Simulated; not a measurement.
## Geometry relaxation, with input and output: SnTe

The run: geometry relaxation of SnTe (Fm-3m, 2 atoms in the cell). Method and program: DFT PBEsol, scalar-relativistic, plane waves, PAW, no spin polarisation.

The structure derives from a Materials Project entry. Figures and captions count atoms from 1; the log counts them from 0 in places.

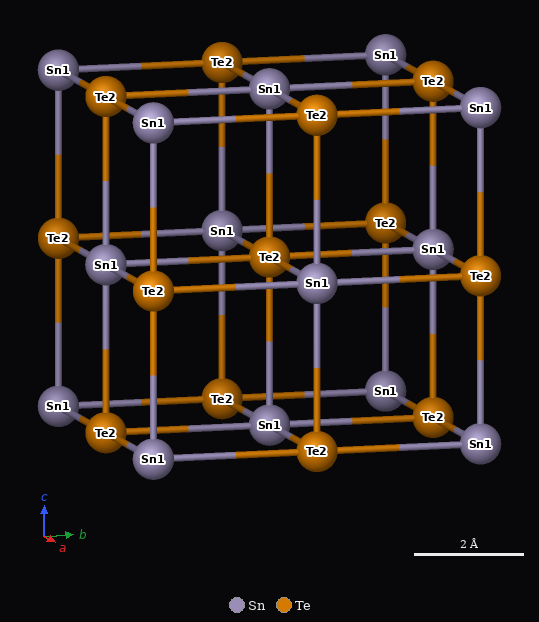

**Figure 1.** The starting structure (ball-and-stick view of the cell 4 times as large as that of the calculation, set on its symmetry axes, seen slightly off an axis; atoms are numbered from 1 in the order of the input). Near neighbours in the crystal (not all of them lie inside the picture): Sn has 6 Te at 3.15 Å; Te has 6 Sn at 3.15 Å.

## Summary

```csv
quantity,value
outcome,converged
space group (tolerance 0.01 Å),Fm-3m (225)
electrons treated,30
free energy,−12851.8491 eV
Fermi energy,9.663 eV
gap on the k-point mesh,0.16 eV
pressure,0.02 GPa
final volume,62.13 Å³
largest force (length of the vector) at the end,under 0.001 eV/Å
final cell,"a = 4.446 Å, b = 4.446 Å, c = 4.446 Å, α = 60.00°, β = 60.00°, γ = 60.00°"
hardware,"1 thread of Intel Xeon @ 2.50GHz (Skylake/Cascade Lake), 64 GiB of memory available, shared host"
wall time,12 s
peak memory,0.45 GiB
```

## Input file
```yaml
crystal:
  lattice:
    - [0.0, 3.1451068058, 3.1451068058]
    - [3.1451068058, 0.0, 3.1451068058]
    - [3.1451068058, 3.1451068058, 0.0]
  atoms:
    - { symbol: Sn, position: [0.0, 0.0, 0.0] }
    - { symbol: Te, position: [0.5, 0.5, 0.5] }
basis:
  ecutwfc: 420
kpoints:
  mp_grid: { grid: [10, 10, 10] }
hamiltonian:
  xc: pbesol
scf:
  occupations: { method: gaussian, width: 0.01 }
output:
  forces: true
  stress: true
  eigenvalues: true
  write_density: true
  write_potential: true
  elf: true
  volumetric_format: npy
relax:
  adjacent_minimum: "off"
  f_tol: 0.005
  max_steps: 80
  cell: { stress_tol: 0.05 }
```

Launch command:
```bash
dft run input.yaml --threads 1 --pin off --max-ram 2560MiB --backend cpu --events-out ev --progress --plain --runs-dir out
```

## Output
```
Engine: dft, x86_64-unknown-linux-gnu
Pseudopotentials: kind: paw
Pseudopotential: Sn, paw, valence charge 14, recommended cutoff 420 eV (normal), Sn.paw
Pseudopotential: Te, paw, valence charge 16, recommended cutoff 420 eV (normal), Te.paw
Functional definition: PBEsol
  exchange = pbesol_x
  correlation = pbesol_c
Crystal: 2 atoms, lattice volume = 62.221 Å³
Basis set: ecut = 420 eV, 1243 PW (Γ), exchange–correlation on 60×60×60 points (8 copies of the dense FFT grid, shifted against one another)
Bands: 19, of which v1, the nominal top of the filled ones, is band 15 counted from 1 (14 counted from 0)
Symmetry: 48 space group operations
Space group: Fm-3m (ITA 225), of the structure as read, at distance tolerance 4.0e-5 Å
k-points: 47 of 1000
Non-local potential: Sn, projectors of the file, l = 0: 2, l = 1: 2, l = 2: 2, l = 3: 2
Non-local potential: Te, projectors of the file, l = 0: 2, l = 1: 2, l = 2: 2, l = 3: 2
PAW form: soft (Blöchl's): semilocal exchange-correlation on the pseudo side does not see the compensation charge
PAW frozen core: Sn, regenerated for the run's functional, and the local potential with it (the file was generated under x = pbe(κ = 0.804, μ = 0.2195149727645171), c = pbe(β = 0.06672455060314922))
PAW frozen core: Te, regenerated for the run's functional, and the local potential with it (the file was generated under x = pbe(κ = 0.804, μ = 0.2195149727645171), c = pbe(β = 0.06672455060314922))
PAW one-centre angular grid: Sn, 590 points (default); XC on 64 Gauss nodes
PAW one-centre angular grid: Te, 590 points (default); XC on 64 Gauss nodes
Initial density: superposition of atomic densities (neutral atoms: chi_scale 0, normalization atom), corrected by the library's trained network
Initial wavefunctions: pseudopotential atomic-orbital guess
Functional: x = pbesol(κ = 0.804, μ = 0.12345679012345678), c = pbesol(β = 0.046)
SCF iter   1: F=—  HF=-12851.852076 eV  |F-HF|=—  |Δ(HF+E_count)|=         —  Δρ=2.27e-3  dr2=2.45e-3  ethr=1.77e-3  ⟨swp⟩=6.6  Hψ=4817  notcnv=0
preconditioner: auto → none  [insulator: Δε(μ)=0.166 eV  Ē_g=8.666 eV  σ=0.010 eV  W_gap=1.00  n_scr=14 (ndim 8)  ℏωp=14.9 eV  f_vac=0.009  D(μ)=0.00/eV (n_scr^D=0)  ε∞_Penn≈4.0]
SCF iter   2: F=—  HF=-12851.849126 eV  |F-HF|=—  |Δ(HF+E_count)|=   2.95e-3  Δρ=8.17e-4  dr2=3.25e-4  ethr=8.16e-6  ⟨swp⟩=2.4  Hψ=1948  notcnv=0
SCF iter   3: F=—  HF=-12851.849112 eV  |F-HF|=—  |Δ(HF+E_count)|=   1.36e-5  Δρ=1.74e-4  dr2=1.72e-5  ethr=1.08e-6  ⟨swp⟩=2.0  Hψ=1786  notcnv=0
SCF iter   4: F=—  HF=-12851.849111 eV  |F-HF|=—  |Δ(HF+E_count)|=   1.14e-6  Δρ=9.08e-5  dr2=5.61e-6  ethr=5.73e-8  ⟨swp⟩=2.0  Hψ=1598  notcnv=0
SCF iter   5: F=—  HF=-12851.849108 eV  |F-HF|=—  |Δ(HF+E_count)|=   3.35e-6  Δρ=2.83e-5  dr2=4.80e-7  ethr=1.87e-8  ⟨swp⟩=2.0  Hψ=1598  notcnv=0
SCF iter   6: F=-12851.849107 eV  HF=-12851.849107 eV  |F-HF|=2.73e-10  |Δ(HF+E_count)|=   3.72e-7  Δρ=1.82e-6  dr2=1.45e-9  ethr=3.33e-10  ⟨swp⟩=10.5  Hψ=7021  notcnv=0
SCF 1 converged in 6 iterations: F = -12851.849107 eV  dr2 = 1.45e-9
  greatest PAW one-centre occupation: 0.998 electrons in one spin orbital (limit 2), on the Te atom at site 1 (counted from 0), in its partial waves of l = 2
relax step   1: F+E_penalty+E_count = -12851.84910727 eV  Δ(F+E_penalty+E_count) = +0.000e0 eV  max|allowed force component| = 7.205e-29 eV/Å  Δτ_max = 0.0000 Å  P = -0.050 GPa  Ω = 62.221 Å³  (6 SCF iters, dr2 threshold 1.00e-7 eV, accepted)
Crystal: 2 atoms, lattice volume = 62.130 Å³
Initial density: handed on by an earlier stage of this run
Initial wavefunctions: those handed on with the density
iter 1 solved again at ethr=1.40e-8 eV; its pass at ethr=3.10e-3 eV (dr2=4.19e-6 eV) is discarded
SCF iter   1: F=—  HF=-12851.849135 eV  |F-HF|=—  |Δ(HF+E_count)|=         —  Δρ=4.03e-5  dr2=2.13e-6  ethr=1.40e-8  ⟨swp⟩=3.0  Hψ=5629  notcnv=0
preconditioner: auto → none  [insulator: Δε(μ)=0.162 eV  Ē_g=8.677 eV  σ=0.010 eV  W_gap=1.00  n_scr=14 (ndim 8)  ℏωp=14.9 eV  f_vac=0.005  D(μ)=0.00/eV (n_scr^D=0)  ε∞_Penn≈3.9]
SCF iter   2: F=—  HF=-12851.849133 eV  |F-HF|=—  |Δ(HF+E_count)|=   1.72e-6  Δρ=1.90e-5  dr2=4.28e-7  ethr=7.10e-9  ⟨swp⟩=1.3  Hψ=907  notcnv=0
iter 3 did not close the SCF: its close was put off for the readings that it lacked (scf_convergence_deferred on its scf_iter line)
SCF iter   3: F=-12851.849133 eV  HF=-12851.849133 eV  |F-HF|=1.01e-9  |Δ(HF+E_count)|=   7.48e-8  Δρ=1.88e-6  dr2=9.09e-10  ethr=1.43e-9  ⟨swp⟩=2.0  Hψ=1080  notcnv=0
iter 4 did not close the SCF: its close was put off for the readings that it lacked (scf_convergence_deferred on its scf_iter line)
SCF iter   4: F=-12851.849133 eV  HF=-12851.849133 eV  |F-HF|=6.00e-11  |Δ(HF+E_count)|=   2.14e-9  Δρ=4.95e-7  dr2=5.61e-11  ethr=3.03e-12  ⟨swp⟩=2.2  Hψ=1596  notcnv=0
iter 5 did not close the SCF: its close was put off for the readings that it lacked (scf_convergence_deferred on its scf_iter line)
SCF iter   5: F=-12851.849133 eV  HF=-12851.849133 eV  |F-HF|=5.46e-12  |Δ(HF+E_count)|=  7.09e-11  Δρ=8.73e-8  dr2=6.08e-12  ethr=1.00e-12  ⟨swp⟩=1.9  Hψ=1539  notcnv=0
SCF iter   6: F=-12851.849133 eV  HF=-12851.849133 eV  |F-HF|=1.82e-12  |Δ(HF+E_count)|=  1.82e-12  Δρ=1.62e-8  dr2=8.87e-14  ethr=1.00e-12  ⟨swp⟩=4.9  Hψ=3962  notcnv=0
SCF 2 converged in 6 iterations: F = -12851.849133 eV  dr2 = 8.87e-14
relax step   2: F+E_penalty+E_count = -12851.84913325 eV  Δ(F+E_penalty+E_count) = -2.599e-5 eV  max|allowed force component| = 1.246e-29 eV/Å  Δτ_max = 0.0000 Å  P = +0.019 GPa  Ω = 62.130 Å³  energy of the carried Pulay correction = +1.716e-5 eV  (6 SCF iters, accepted)
Initial wavefunctions: pseudopotential atomic-orbital guess (no wavefunctions were taken with the density)
iter 1 solved again at ethr=1.34e-7 eV; its pass at ethr=3.10e-3 eV (dr2=4.01e-5 eV) is discarded
SCF iter   1: F=—  HF=-12851.849123 eV  |F-HF|=—  |Δ(HF+E_count)|=         —  Δρ=9.88e-7  dr2=1.26e-10  ethr=1.34e-7  ⟨swp⟩=3.3  Hψ=7321  notcnv=0
eigensolver tolerance schedule: the retry pair's looser diagonalisation over-reported the residual by 318262.32 of it (diagonalisation noise at an unbounded share of the residual, at the tolerance the schedule requests for it); recorded, not acted on — ethr = c·dr2/N_el stays at c = 1.0e-1
preconditioner: auto → none  [insulator: Δε(μ)=0.162 eV  Ē_g=8.678 eV  σ=0.010 eV  W_gap=1.00  n_scr=14 (ndim 8)  ℏωp=14.9 eV  f_vac=0.005  D(μ)=0.00/eV (n_scr^D=0)  ε∞_Penn≈3.9]
SCF iter   2: F=—  HF=-12851.849122 eV  |F-HF|=—  |Δ(HF+E_count)|=   1.71e-6  Δρ=5.02e-7  dr2=3.37e-11  ethr=1.00e-12  ⟨swp⟩=4.1  Hψ=2463  notcnv=0
iter 3 did not close the SCF: its close was put off for the readings that it lacked (scf_convergence_deferred on its scf_iter line)
SCF iter   3: F=-12851.849122 eV  HF=-12851.849122 eV  |F-HF|=7.28e-12  |Δ(HF+E_count)|=  1.09e-11  Δρ=1.44e-7  dr2=5.73e-12  ethr=1.00e-12  ⟨swp⟩=2.0  Hψ=1530  notcnv=0
iter 4 did not close the SCF: its close was put off for the readings that it lacked (scf_convergence_deferred on its scf_iter line)
SCF iter   4: F=-12851.849122 eV  HF=-12851.849122 eV  |F-HF|=1.82e-12  |Δ(HF+E_count)|=  7.28e-12  Δρ=3.38e-8  dr2=4.73e-13  ethr=1.00e-12  ⟨swp⟩=1.0  Hψ=893  notcnv=0
iter 5 did not close the SCF: its close was put off for the readings that it lacked (scf_convergence_deferred on its scf_iter line)
SCF iter   5: F=-12851.849122 eV  HF=-12851.849122 eV  |F-HF|=0.00e0  |Δ(HF+E_count)|=  3.64e-12  Δρ=5.08e-9  dr2=7.81e-15  ethr=1.00e-12  ⟨swp⟩=1.0  Hψ=893  notcnv=0
iter 6 did not close the SCF: its close was put off for the readings that it lacked (scf_convergence_deferred on its scf_iter line)
SCF iter   6: F=-12851.849122 eV  HF=-12851.849122 eV  |F-HF|=0.00e0  |Δ(HF+E_count)|=  3.64e-12  Δρ=1.37e-9  dr2=7.00e-16  ethr=1.00e-12  ⟨swp⟩=1.0  Hψ=893  notcnv=0
SCF iter   7: F=-12851.849122 eV  HF=-12851.849122 eV  |F-HF|=0.00e0  |Δ(HF+E_count)|=  1.82e-12  Δρ=2.06e-10  dr2=2.59e-17  ethr=1.00e-12  ⟨swp⟩=3.2  Hψ=2597  notcnv=0
SCF 3 converged in 7 iterations: F = -12851.849122 eV  dr2 = 2.59e-17
relax step   3: F+E_penalty+E_count = -12851.84912153 eV  Δ(F+E_penalty+E_count) = +1.172e-5 eV  max|allowed force component| = 1.657e-29 eV/Å  Δτ_max = 0.0000 Å  P = +0.019 GPa  Ω = 62.130 Å³  stress off target by 1.89e-2 GPa  SCF on the basis re-selected at this cell (its energy is not comparable with the rows above)  (7 SCF iters)
```

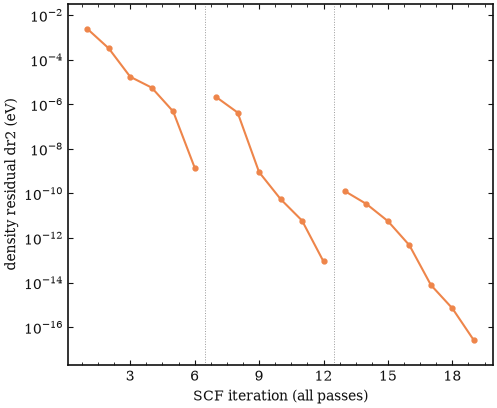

**Figure 2.** Convergence of the self-consistent field: density residual dr2 against the SCF iteration. The dotted lines part the SCF passes of the relaxation: geometry steps, rejected trials and re-solves on a re-selected basis. The passes take 6, 6 and 7 iterations.

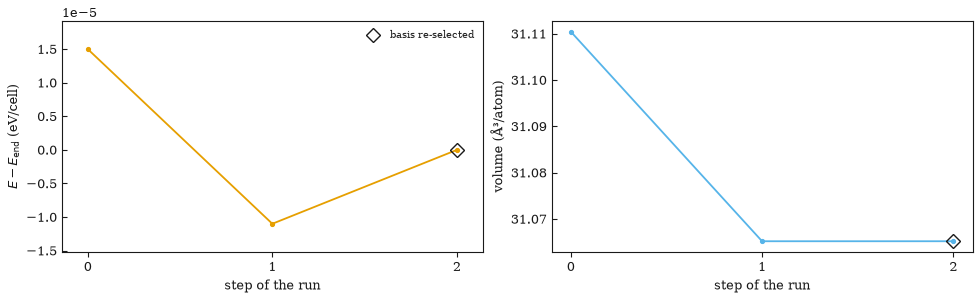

**Figure 3.** Progress of the relaxation, step by step (the first geometry is step 0 here and step 1 in the log). No atom moves by more than 0.005 Å relative to the cell. The volume changes by −0.1 %, with a = b = c 6.290 → 6.287 Å (0.0 %). The space group stays Fm-3m (No. 225). Over 1 geometry step the energy falls by next to nothing (0.0 meV per cell of the calculation). All forces vanish by symmetry, so only the cell relaxes. Pressure: −0.05 GPa at the start and 0.02 GPa at the end. A last SCF at the same geometry on a re-selected plane-wave basis shifts the energy by +0.0 meV per cell of the calculation.

```
basis re-selected at this cell: Δ(F+E_penalty+E_count) = +1.172e-5 eV, ΔP = +0.000 GPa vs the last step (what re-selecting the basis moved, of the pressure what is left beyond the Pulay correction that the steps carried, after the strain that the cell walked since its last selection, with what the two solves' SCF thresholds leave and, on support functions, any second-order correction that the steps lacked; it is no measure of the basis error at this ecutwfc). This SCF's stress stands 1.89e-2 GPa from its target on what of the cell is left free (relax.cell.stress_tol is 5.00e-2 GPa) and its largest allowed force component is 1.66e-29 eV/Å (relax.f_tol is 5.00e-3 eV/Å): within both
SCF converged after 7 iterations
Free energy (F): -12851.849122 eV
Harris-Foulkes:  -12851.849122 eV  (|F-HF|=0.00e0)
Internal energy: -12851.849122 eV  (E = F + TS)
E sigma→0 (E₀):  -12851.849122 eV
Fermi energy:    9.663159 eV
--- Per-component energies (eV) ---
  E_band       = -353.961313
  E_kinetic    = 366.945249
  E_local      = -2145.954634  (includes V_loc(G=0)·N_el)
  E_nonlocal   = -338.803839
  E_hartree    = 1347.936849
  E_xc         = -503.626113
  E_vxc        = -202.053515  (∫ρ·V_xc dr)
  E_paw        = -8646.750986  (= ΣΔE_a)
  E_vpaw       = -729.968114  (= ΣTr[D̂ρ^β])
  E_aug_tail   = -0.000157  (compensation charges beyond the density's cutoff)
  E_ewald      = -2932.255145
  E_core_change = 0.659655  (= ΣΔE_core)
  E_smearing   = -0.000000  (= −TS)
  E_closure    = -0.000000  (closes the sum)
  Σ components = -12851.849122   (vs F -12851.849122, Δ=0.00e0)
--- Forces (eV/Å), atoms counted from 1 ---
  atom   1  Sn    -0.00000000     0.00000000     0.00000000
  atom   2  Te     0.00000000    -0.00000000    -0.00000000
  max |Σ_I F_I| component: 3.00e-29 eV/Å
--- Stress (GPa, compression-positive) ---
        0.018857      -0.000000      -0.000000
       -0.000000       0.018857      -0.000000
       -0.000000      -0.000000       0.018857
  P = ⅓ Tr σ = 0.0189 GPa (0.189 kbar)
--- Band table (eV; the first three rows and the last of 47) ---
  k-point 0: bands = ["-27.3925", "-27.3925", "-27.3877", "-27.3877", "-27.3877", "-12.1758", "-12.1758", "-12.1690", "-12.1690", "-12.1690", "-3.2393", "4.9459", "7.4859", "7.4859", "7.4859", "12.9847", "12.9847", "12.9847", "14.3643"]
  k-point 1: bands = ["-27.3925", "-27.3925", "-27.3877", "-27.3877", "-27.3877", "-12.1763", "-12.1763", "-12.1688", "-12.1684", "-12.1684", "-3.1537", "4.4526", "7.4999", "7.4999", "7.8393", "12.5107", "12.5107", "12.5250", "14.2805"]
  k-point 2: bands = ["-27.3924", "-27.3924", "-27.3876", "-27.3875", "-27.3875", "-12.1778", "-12.1778", "-12.1685", "-12.1667", "-12.1667", "-2.9063", "3.4603", "7.5493", "7.5493", "8.4249", "11.6284", "11.6284", "11.6698", "14.4254"]
  k-point 46: bands = ["-27.3927", "-27.3920", "-27.3875", "-27.3870", "-27.3864", "-12.1900", "-12.1758", "-12.1679", "-12.1632", "-12.1577", "-1.5496", "2.2936", "4.4918", "5.0385", "8.2996", "11.0574", "13.4843", "14.8770", "15.2682"]
--- Relaxed structure (2 steps of the walk, 2 accepted, 1 SCFs on fresh bases) ---
  F+E_penalty+E_count = -12851.84912153 eV   max|allowed force component| = 1.657e-29 eV/Å   (the final SCF, on the basis selected at the relaxed cell)
  cell:  # Å, volume = 62.1304 Å³
    - [1.5286116098686772e-34, 3.143581088059313, 3.143581088059313]
    - [3.143581088059313, -3.8215290246716924e-34, 3.143581088059313]
    - [3.143581088059313, 3.143581088059313, -3.566760423026913e-34]
  atoms:
    - { symbol: Sn, position: [7.495001443200146e-36, -8.770746369702299e-36, -4.624575358570303e-36] }
    - { symbol: Te, position: [0.5, 0.5, 0.5] }
```

## Trajectory as extended XYZ (Å, eV, eV/Å), 3 frames, from step=1 to step=3
```
2
Lattice="0.0000 3.1451 3.1451 3.1451 0.0000 3.1451 3.1451 3.1451 0.0000" Properties=species:S:1:pos:R:3:forces:R:3 step=1 energy=-12851.84911 pressure_GPa=-0.05
Sn    0.0000    0.0000    0.0000    0.0000   0.0000   0.0000
Te    3.1451    3.1451    3.1451    0.0000   0.0000   0.0000
2
Lattice="0.0000 3.1436 3.1436 3.1436 0.0000 3.1436 3.1436 3.1436 0.0000" Properties=species:S:1:pos:R:3:forces:R:3 step=2 energy=-12851.84913 pressure_GPa=0.02
Sn    0.0000    0.0000    0.0000    0.0000   0.0000   0.0000
Te    3.1436    3.1436    3.1436    0.0000   0.0000   0.0000
2
Lattice="0.0000 3.1436 3.1436 3.1436 0.0000 3.1436 3.1436 3.1436 0.0000" Properties=species:S:1:pos:R:3:forces:R:3 step=3 energy=-12851.84912 pressure_GPa=0.02
Sn    0.0000    0.0000    0.0000    0.0000   0.0000   0.0000
Te    3.1436    3.1436    3.1436    0.0000   0.0000   0.0000
```

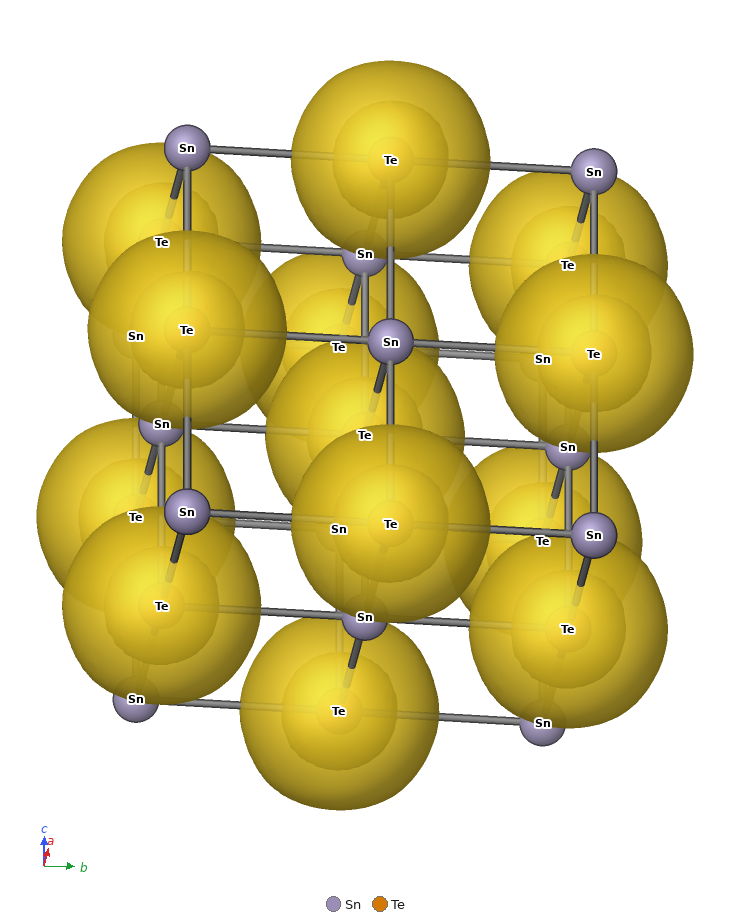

**Figure 4.** Isosurface of the electron localisation function at 0.5 (yellow), seen at an oblique angle. Core shells and regions of very low density are left out. Sticks mark near contacts. The outline is the cell set on symmetry axes. Along the contacts the grid gives the following. Sn–Te (3.14 Å): the ELF peaks at about 0.65 in the valence shell of Te, 1.3 Å from its nucleus, and drops to about 0.35 between the two atoms. Core electrons are frozen (PAW), so the fields are smoothed inside the atomic spheres.

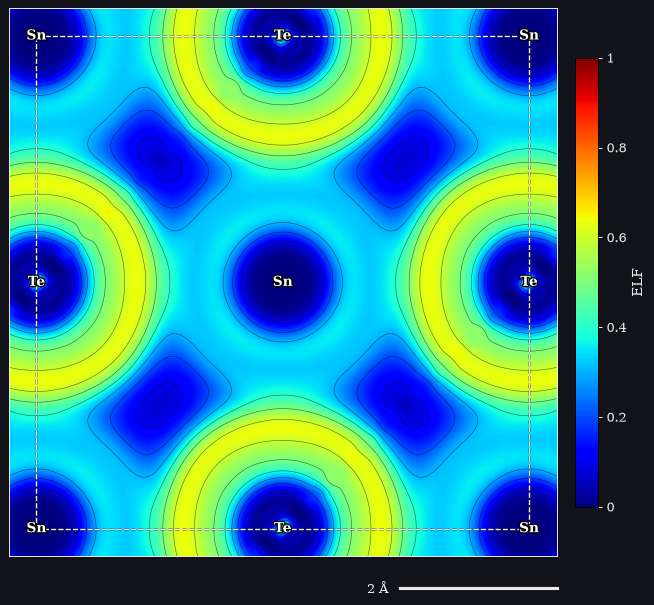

**Figure 5.** Electron localisation function on the (010) plane of the conventional cell. Atoms in the plane: Sn and Te. Sn–Te (3.14 Å): the ELF peaks at about 0.65 in the valence shell of Te, 1.3 Å from its nucleus, and drops to about 0.35 between the two atoms.
